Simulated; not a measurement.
Single-point calculation of Rb

- system: Rb (slab, 5 atoms in the cell)
- method: DFT LDA, scalar-relativistic, plane waves, PAW, no spin polarisation

The structure derives from an entry of the Crystallography Open Database. It belongs to a series of runs on one base structure; here: clean surface. Figures and captions count atoms from 1; the log counts them from 0 in places.

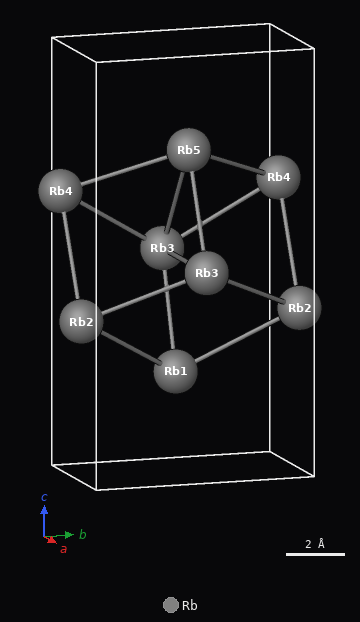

*The structure (ball-and-stick view of the cell of the calculation, with the vacuum cut short, seen slightly off an axis; atoms are numbered from 1 in the order of the input).*

Near neighbours in the crystal (not all of them lie inside the picture): Rb has 5 Rb at 4.33 to 4.86 Å; Rb has 8 Rb at 4.43 to 5.08 Å; Rb has 9 Rb at 4.33 to 4.92 Å; Rb has 10 Rb at 4.70 to 5.08 Å.

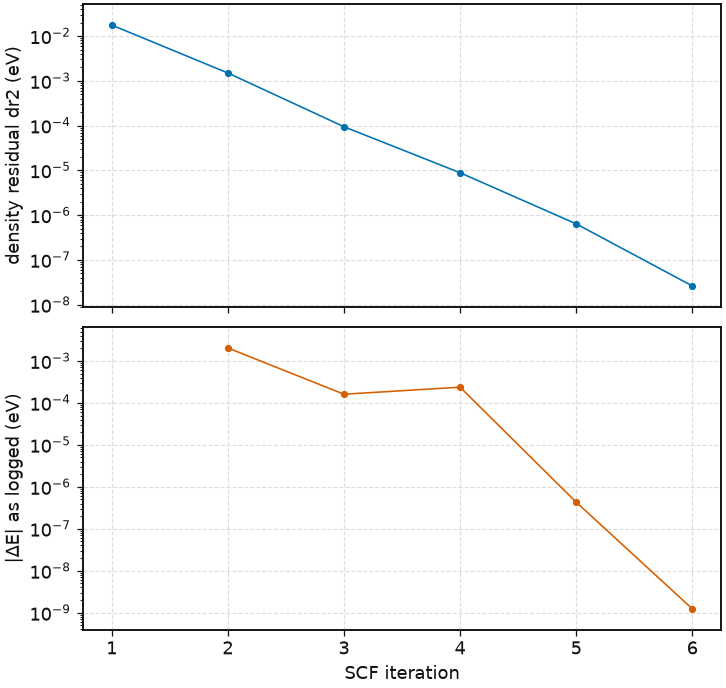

*Convergence of the self-consistent field: density residual dr2 and size of the energy change against the SCF iteration.*

The residual falls at every step.

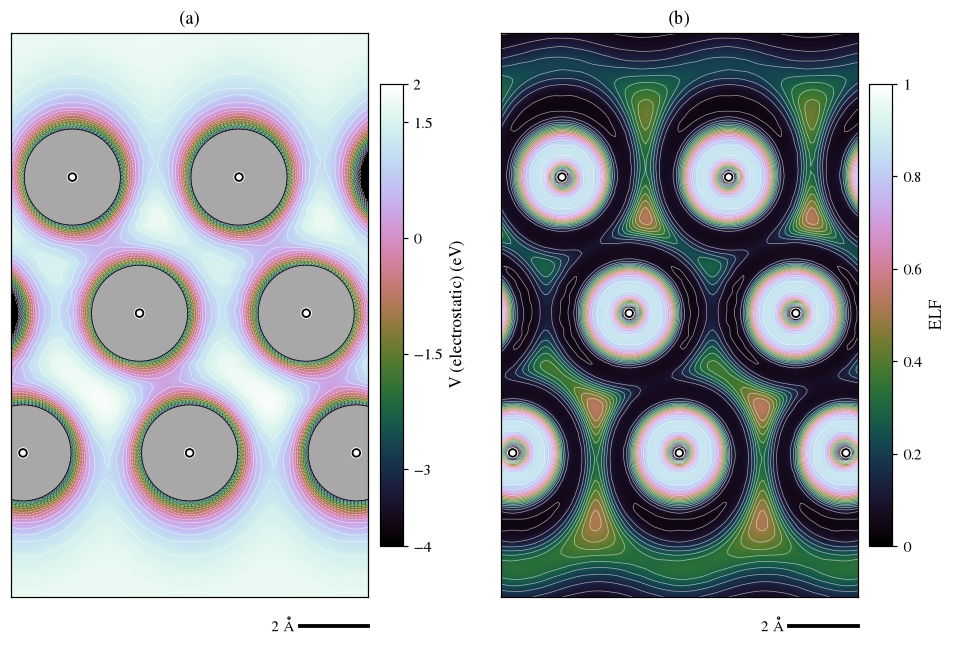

*(a) electrostatic potential energy of an electron; (b) ELF on the (010) plane of the calculation cell, a cut from vacuum to vacuum. Circles mark the nuclei in the plane (Rb). Grey discs, where drawn, cover atomic cores.*

The section cuts through Rb sites. Rb–Rb (4.33 Å): the ELF is about 0.10 at the midpoint (no shared electron pair). Rb–Rb (4.43 Å): the ELF is about 0.10 at the midpoint; no localised pair between them. Rb–Rb (4.86 Å): the ELF is about 0.30 at the midpoint (no localised pair between them). Rb–Rb (4.92 Å): the ELF is about 0.25 at the midpoint; no localised pair between them. The strong features right at Rb lie inside the PAW spheres (semicore, d or f shells) and say nothing about bonding. The fields are those of the smooth PAW valence density.

The input and output of the run follow.

**The input**
```yaml
crystal:
  lattice:
    - [4.86013457, 0.0, 0.0]
    - [0.0, 7.93656651, 0.0]
    - [0.0, 0.0, 27.1643578372]
  atoms:
    - { symbol: Rb, position: [0.33333333, 0.5, 0.3313165013] }
    - { symbol: Rb, position: [0.66666667, 0.0, 0.4156582507] }
    - { symbol: Rb, position: [0.0327444069, 0.5, 0.4812975502] }
    - { symbol: Rb, position: [0.1954244888, 0.0, 0.5692204195] }
    - { symbol: Rb, position: [0.6295286304, 0.5, 0.627430029] }
basis:
  ecutwfc: 420.0
  fft_grid_basis: typed
kpoints:
  mp_grid: { grid: [18, 11, 1] }
hamiltonian:
  xc: lda
  pseudopotentials: { kind: paw }
scf:
  occupations: { method: gaussian, width: 0.1 }
output:
  forces: true
  eigenvalues: true
  band_densities:
    - { e_range: [-2.0, -1.0] }
    - { e_range: [-1.0, -0.5] }
    - { e_range: [-0.5, -0.25] }
    - { e_range: [-0.25, 0.0] }
    - { e_range: [0.0, 0.25] }
    - { e_range: [0.25, 0.5] }
    - { e_range: [0.5, 1.0] }
  band_residual_tolerance: 1.0e-05
  write_potential: true
  elf: true
  write_density: true
  volumetric_format: npy
efield:
  axis: 3
  dipole_correction: true
  ramp_width: 0.04
checkpoint:
  read: start.run
  write: ck
  compress: false
  write_wavefunctions: false
  write_every: 100000
```

Command:
```bash
dft run input.yaml --threads 1 --pin off --max-ram 2211MiB --backend cpu --events-out ev --progress --plain --runs-dir out
```

**The program's output**
```
Engine: dft, aarch64-unknown-linux-gnu
Pseudopotentials: kind: paw
Pseudopotential: Rb, paw, valence charge 9, recommended cutoff 420 eV (normal), Rb.paw
Functional definition: SPW92
  exchange = slater_x
  correlation = pw_c
Crystal: 5 atoms, lattice volume = 1047.805 Å³
Basis set: ecut = 420 eV, 20445 PW (Γ)
Bands: 28, of which v1, the nominal top of the filled ones, is band 23 counted from 1 (22 counted from 0)
Symmetry: 2 space group operations
Space group: Pm (ITA 6), of the structure as read, at distance tolerance 1.0e-4 Å
k-points: 60 of 198 (time reversal used)
Non-local potential: Rb, projectors of the file, l = 0: 3, l = 1: 2, l = 2: 2
PAW form: soft (Blöchl's): semilocal exchange-correlation on the pseudo side does not see the compensation charge
PAW frozen core: Rb, regenerated for the run's functional, and the local potential with it (the file was generated under x = pbe(κ = 0.804, μ = 0.2195149727645171), c = pbe(β = 0.06672455060314922))
PAW one-centre angular grid: Rb, 110 points (default); XC on 64 Gauss nodes
Initial density: read from a saved state, or passed on in memory by an earlier SCF of this step, an earlier step, the calling program or the single point that the run made first
Stability of the state it starts from, as read at its close in the unpolarized treatment: not read negative (Ritz values of 1 − χ₀K, real part plus size of imaginary part, from 1.0 to 1.3, by its mixing steps under the symmetry group of the SCF that read it)
Initial wavefunctions: pseudopotential atomic-orbital guess
Functional: x = slater, c = lda
iter 1 solved again at ethr=5.59e-5 eV; its pass at ethr=3.10e-3 eV (dr2=2.52e-2 eV) is discarded
SCF iter   1: F=—  HF=-15853.196960 eV  |F-HF|=—  |Δ(HF+E_count)|=         —  Δρ=2.33e-4  dr2=1.76e-2  ethr=5.59e-5  p=-0.007 e·Å  D=-1.26e-3 V/Å  ΔV_dip=0.03 eV  dr2_dipole=6.38e-4  V_vac-E_F(+/−)=2.29/2.26 eV  ⟨swp⟩=3.1  Hψ=13979  notcnv=0
efield: sawtooth ramp at fractional position 0.9800 (handed on by an earlier solve), width 0.0400; the density the first Hamiltonian is built on has a dipole p = -0.007 e·Å; the dipole correction subtracts the counter field D = -1.26e-3 V/Å, which shifts the + side's vacuum level by +0.03 eV against the − side's; the planar-averaged density in the ramp window peaks in size at 5.9e-7 e/Å³
preconditioner: auto → LDOS  [metal: Δε(μ)=0.011 eV  Ē_g=1.615 eV  σ=0.100 eV  W_gap=0.06  n_scr=82 (ndim 8)  ℏωp=2.6 eV  f_vac=0.549  D(μ)=5.42/eV (n_scr^D=18)  β→1.0]
SCF iter   2: F=—  HF=-15853.194921 eV  |F-HF|=—  |Δ(HF+E_count)|=   2.04e-3  Δρ=8.94e-5  dr2=1.50e-3  ethr=3.92e-5  p=-0.006 e·Å  D=-9.66e-4 V/Å  ΔV_dip=0.03 eV  dr2_dipole=9.49e-5  V_vac-E_F(+/−)=2.33/2.30 eV  ⟨swp⟩=1.4  Hψ=1705  notcnv=0
SCF iter   3: F=—  HF=-15853.194760 eV  |F-HF|=—  |Δ(HF+E_count)|=   1.61e-4  Δρ=6.12e-5  dr2=9.45e-5  ethr=3.34e-6  p=-0.004 e·Å  D=-7.41e-4 V/Å  ΔV_dip=0.02 eV  dr2_dipole=5.19e-7  V_vac-E_F(+/−)=2.34/2.32 eV  ⟨swp⟩=2.0  Hψ=1789  notcnv=0
SCF iter   4: F=—  HF=-15853.194998 eV  |F-HF|=—  |Δ(HF+E_count)|=   2.37e-4  Δρ=1.39e-5  dr2=8.87e-6  ethr=2.10e-7  p=-0.004 e·Å  D=-7.21e-4 V/Å  ΔV_dip=0.02 eV  dr2_dipole=3.11e-7  V_vac-E_F(+/−)=2.34/2.32 eV  ⟨swp⟩=2.0  Hψ=2769  notcnv=0
SCF iter   5: F=—  HF=-15853.194997 eV  |F-HF|=—  |Δ(HF+E_count)|=   4.32e-7  Δρ=3.24e-6  dr2=6.40e-7  ethr=1.97e-8  p=-0.004 e·Å  D=-6.85e-4 V/Å  ΔV_dip=0.02 eV  dr2_dipole=1.02e-8  V_vac-E_F(+/−)=2.34/2.32 eV  ⟨swp⟩=2.0  Hψ=2618  notcnv=0
SCF iter   6: F=-15853.194997 eV  HF=-15853.194997 eV  |F-HF|=7.03e-9  |Δ(HF+E_count)|=   1.24e-9  Δρ=1.05e-6  dr2=2.63e-8  ethr=2.22e-10  p=-0.004 e·Å  D=-6.77e-4 V/Å  ΔV_dip=0.02 eV  dr2_dipole=6.15e-10  V_vac-E_F(+/−)=2.34/2.32 eV  ⟨swp⟩=25.6  Hψ=17893  notcnv=0
SCF 1 converged in 6 iterations: F = -15853.194997 eV  dr2 = 2.63e-8
  greatest PAW one-centre occupation: 0.975 electrons in one spin orbital (limit 2), on the Rb atom at site 4 (counted from 0), in its partial waves of l = 0
NSCF: frozen V_eff on 52 k-points
efield: sawtooth ramp at fractional position 0.9800 (kept from the solve that this one continues, or follows in the run), width 0.0400; the density the first Hamiltonian is built on has a dipole p = -0.004 e·Å; the dipole correction subtracts the counter field D = -6.77e-4 V/Å, which shifts the + side's vacuum level by +0.02 eV against the − side's; the planar-averaged density in the ramp window peaks in size at 6.0e-7 e/Å³
WARN: The output density's exchange-correlation potential varies sharply where the density is thin. Do not read a vacuum level from v_tot or v_xc, or from such a field of the output density. On a cell that repeats whose density bears no net charge and no dipole along the vacuum's axis use v_es (v_loc + v_h of the components); under efield.dipole_correction with no amplitude use v_es + v_field, which holds any external_charges[].barrier, or the levels of the report's work_function block, which leave it out; under a non-zero efield.amplitude the vacuum is tilted and has no level; on a cell that repeats and bears such a dipole with no correction it is tilted too, and efield.dipole_correction with no amplitude gives each side of its ramp a level where efield: is served; in a cell that repeats whose density bears a net charge (total_charge, or a fill off its count) it is curved and has none; of a slab under crystal.periodic whose density bears no net charge use v_es, which has a level on each side, short of where the two are joined; of another it falls or rises all the way out and has none; of a slab beside external_charges read slab_vacuum_level instead, which it has where they leave it neutral. The grid or the basis barely resolves most such structure, and the values can differ between equally converged runs; as a rule a tighter scf.convergence.dr2_threshold does not remove it. Where the density itself ripples (under the LDA too) a higher basis.ecutwfc lessens it. The files hold the spikes' plane waves up to the density's cutoff. Files: v_tot_of_output_density and the like, and their columns of v_z.tsv (output.write_potential); v_xc_of_output_density and the like, and their columns of v_comp_z.tsv (output.write_potential_components). Measured: with its Gaussian average of σ = 0.25 Å subtracted twice, the exchange-correlation potential is over 0.1 eV at 12 of the grid points where the equally averaged density (valence and model cores) is under 1e-3 e/Å³, and 0.140 eV at the most among them, at an averaged density of 6.0e-6 e/Å³. The input density's (outcome.potential() and, of a run that writes arrays, v_tot and v_xc) is over 0.1 eV, so measured, at 12 points of its own thin density, 0.140 eV at the most. See output.write_potential in the manual, Limitations
SCF converged after 6 iterations
Free energy (F): -15853.194997 eV
Harris-Foulkes:  -15853.194997 eV  (|F-HF|=7.03e-9)
Internal energy: -15853.168273 eV  (E = F + TS)
E sigma→0 (E₀):  -15853.181635 eV
Entropy (-TS):   -0.026724 eV (-5.345 meV/atom)
Fermi energy:    -0.515550 eV
Dipole field:    D = -0.000692 V/Å  (p = -0.004005 e·Å, saw-weighted, corrected)
Work function:   Φ+ = 2.3419 eV   Φ− = 2.3231 eV
Levels:          The Fermi level and band energies are counted from a zero that moves with the ramp; work functions are not
--- Per-component energies (eV) ---
  E_band       = -707.256623
  E_kinetic    = 954.694706
  E_local      = -12033.277052  (includes V_loc(G=0)·N_el)
  E_nonlocal   = 890.138843
  E_hartree    = 5175.719446
  E_xc         = -636.654615
  E_vxc        = -670.604284  (∫ρ·V_xc dr)
  E_paw        = -12618.298434  (= ΣΔE_a)
  E_vpaw       = -199.633229  (= ΣTr[D̂ρ^β])
  E_aug_tail   = -0.000008  (compensation charges beyond the density's cutoff)
  E_efield     = 0.000001  (sawtooth field / dipole correction)
  E_vefield    = -0.012693  (∫n·V_field dr)
  E_ewald      = 2413.152544
  E_core_change = 1.356296  (= ΣΔE_core)
  E_smearing   = -0.026724  (= −TS)
  E_closure    = -0.000000  (closes the sum)
  Σ components = -15853.194997   (vs F -15853.194997, Δ=0.00e0)
--- Forces (eV/Å), atoms counted from 1 ---
  atom   1  Rb     0.00790000     0.00000000    -0.01169939
  atom   2  Rb     0.00332881     0.00000000    -0.02853184
  atom   3  Rb    -0.00055100     0.00000000     0.00363787
  atom   4  Rb    -0.00753478     0.00000000     0.01698599
  atom   5  Rb    -0.00314425     0.00000000     0.01960297
  max |Σ_I F_I| component: 4.41e-6 eV/Å
--- Band table (eV; the first three rows and the last of 60) ---
  k-point 0: bands = ["-29.6378", "-29.5866", "-29.3839", "-29.3726", "-29.3372", "-13.7479", "-13.7205", "-13.6960", "-13.6781", "-13.6592", "-13.6150", "-13.5066", "-13.4984", "-13.4509", "-13.4506", "-13.4308", "-13.4189", "-13.4089", "-13.3872", "-13.3856", "-2.4450", "-1.7197", "-0.7475", "-0.1706", "0.1928", "0.3300", "0.5968", "0.6716"]
  k-point 1: bands = ["-29.6378", "-29.5866", "-29.3839", "-29.3726", "-29.3372", "-13.7481", "-13.7203", "-13.6963", "-13.6774", "-13.6592", "-13.6149", "-13.5100", "-13.4936", "-13.4538", "-13.4494", "-13.4308", "-13.4177", "-13.4090", "-13.3874", "-13.3867", "-2.4197", "-1.6978", "-0.7409", "-0.3365", "0.1285", "0.4291", "0.4880", "0.8716"]
  k-point 2: bands = ["-29.6378", "-29.5866", "-29.3839", "-29.3726", "-29.3373", "-13.7484", "-13.7200", "-13.6968", "-13.6758", "-13.6592", "-13.6149", "-13.5142", "-13.4856", "-13.4589", "-13.4484", "-13.4310", "-13.4153", "-13.4090", "-13.3913", "-13.3861", "-2.3444", "-1.6326", "-0.7680", "-0.5736", "-0.0954", "0.3936", "0.6747", "0.8985"]
  k-point 59: bands = ["-29.6356", "-29.5844", "-29.3815", "-29.3705", "-29.3352", "-13.7444", "-13.7294", "-13.7118", "-13.6969", "-13.6848", "-13.6664", "-13.5166", "-13.5043", "-13.4825", "-13.4645", "-13.4595", "-13.4517", "-13.4360", "-13.4032", "-13.3987", "-0.3241", "-0.2369", "-0.0867", "-0.0224", "0.2452", "0.4574", "0.5882", "0.8077"]
--- Band densities, each state counted as filled ---
  window                                       electrons  max residual (eV)  cut levels
  e_range: [-2, -1]                             1.494949             3.5e-9           0
  e_range: [-1, -0.5]                           1.515152             3.5e-9           0
  e_range: [-0.5, -0.25]                        0.828283             3.3e-9           0
  e_range: [-0.25, 0]                           1.202020             1.2e-7           0
  e_range: [0, 0.25]                            1.232323             2.3e-6           0
  e_range: [0.25, 0.5]                          1.373737             4.8e-6           0
  e_range: [0.5, 1]                             2.919192             3.3e-6           0
```

**File band_densities.tsv**
```
# window	n_electrons	max_residual_ev	n_cut_levels
# fermi_ev = -0.515550
# range_zeros_ev = -0.515550
# range_zeros_ev: from where a range's energies are measured, in spin up and in spin down where the run solves two channels
e_range_-2_-1	1.494949	3.513e-9	0
e_range_-1_-0.5	1.515152	3.493e-9	0
e_range_-0.5_-0.25	0.828283	3.349e-9	0
e_range_-0.25_0	1.202020	1.208e-7	0
e_range_0_0.25	1.232323	2.315e-6	0
e_range_0.25_0.5	1.373737	4.819e-6	0
e_range_0.5_1	2.919192	3.271e-6	0
```

**Results in brief**

| quantity | value |
| --- | --- |
| outcome | converged |
| electrons treated | 45 |
| free energy | −15853.1950 eV |
| work function, top face | 2.34 eV |
| work function, bottom face | 2.32 eV |
| Fermi energy | −0.516 eV |
| gap on the k-point mesh | none (metallic) |
| work function (upper face) | 2.34 eV |
| largest force (length of the vector) | 0.029 eV/Å |
| hardware | 1 thread of Arm Neoverse N1, 98 GiB of memory available, shared host |
| wall time | 13 min |
| peak memory | 1.8 GiB |

Warnings of the run: the exchange-correlation potential is rough where the density is thin.
